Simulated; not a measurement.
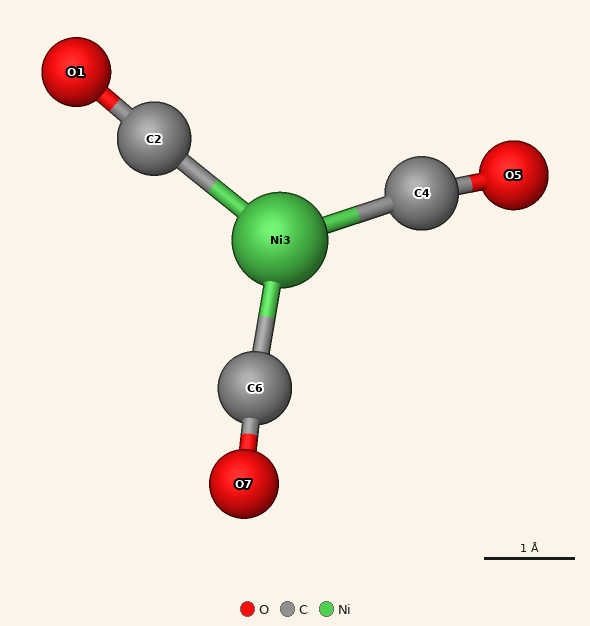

*The structure (ball-and-stick view, seen at a tilt; atoms are numbered from 1 in the order of the input). Sticks mark near contacts.*

# Run report: C3NiO3, single-point calculation

C3NiO3, computed with RKS PBE/cc-pVDZ.

Some settings of this run were made unusual or wrong on purpose. The geometry comes from this level: PBE0-D4/def2-TZVP.

Output:
```
Functional definition: PBE
  name "PBE"
  cite "Perdew, Burke & Ernzerhof, Phys. Rev. Lett. 77, 3865 (1996) doi:10.1103/PhysRevLett.77.3865"
  parent pbe
  parameter kappa = 0.804
  parameter beta = 0.06672455060314922
  exchange = pbe_x(kappa = kappa, mu = beta*pi^2/3)
  correlation = pbe_c(beta = beta)
1463 factors; their error is unknown
mean field evaluation 1: about -50273.6104 eV, gradient 8.9e1 eV
mean field evaluation 2: about -49665.4113 eV, gradient 4.7e2 eV
mean field evaluation 4: about -50267.0536 eV, gradient 1.2e2 eV
mean field evaluation 8: about -50283.7008 eV, gradient 1.1e-1 eV
mean field evaluation 16: about -50488.2834 eV, gradient 1.7e2 eV
mean field evaluation 32: about -50530.8618 eV, gradient 2.8e-1 eV
mean field evaluation 64: about -50338.2863 eV, gradient 3.3e2 eV
mean field evaluation 96: about -50477.2838 eV, gradient 1.7e2 eV
mean field evaluation 128: about -50360.7285 eV, gradient 3.1e2 eV
mean field evaluation 160: about -50472.4744 eV, gradient 1.4e2 eV
mean field evaluation 192: about -50512.2287 eV, gradient 3.0e1 eV
a density is far from that of the atoms, so the factors are made again for it
1400 factors; integrals over basis functions are off by at most 7.1e-4 eV
mean field evaluation 224: about -50283.1111 eV, gradient 9.6e0 eV
mean field evaluation 256: about -50388.2803 eV, gradient 3.1e2 eV
mean field evaluation 288: about -50531.8524 eV, gradient 1.3e-2 eV
mean field evaluation 320: about -50493.5279 eV, gradient 6.9e1 eV
mean field evaluation 352: about -50384.0307 eV, gradient 3.2e2 eV
mean field evaluation 384: about -50455.4978 eV, gradient 1.8e2 eV
mean field -50531.85242446 eV, -1857.0113248792 hartree, gradient 2.1e-5 eV, S^2 0.000000; 5 other end points of the search recorded, 0 dependent functions left out
reference -50531.85244766 eV, -1857.0113257316 hartree; 35, 35 occupied and 92, 92 virtual orbitals, 1400 factors
Total energy: -50531.85244766 eV, -1857.0113257316 hartree
```

This output came from the following input.

Input:
```yaml
crystal:
  periodic: [false, false, false]
  atoms:
    - {symbol: O, position_ang: [0.799929, -2.533098, 1.246013]}
    - {symbol: C, position_ang: [0.509121, -1.552993, 0.722978]}
    - {symbol: Ni, position_ang: [-0.034933, 0.010206, -0.006304]}
    - {symbol: C, position_ang: [-1.362065, 0.035959, -1.216324]}
    - {symbol: O, position_ang: [-2.155387, 0.172790, -2.010728]}
    - {symbol: C, position_ang: [0.844428, 1.485216, 0.475679]}
    - {symbol: O, position_ang: [1.342785, 2.485522, 0.823750]}
basis:
  gaussian: {orbitals: cc-pVDZ, final_grid: {core_spheres: 1, valence_spheres: 1, degree: 3}}
hamiltonian: {xc: {name: PBE}}
```

Command:
```bash
dft run in.yaml --threads 4 --pin off --events-out ev --progress --plain --max-ram 11315MiB
```

What the run reported:

```tsv
quantity	value
outcome	converged
total energy	−50531.8524 eV
SCF solution under orbital rotations	stable
hardware	4 threads of Arm Neoverse V1, 23 GiB of memory available, shared host
wall time	24 s (CPU time 80 s)
peak memory	0.33 GiB
```

What went wrong:

A setting was made wrong on purpose: grid. The program still converged, but the numbers can't be taken as results for the intended system.
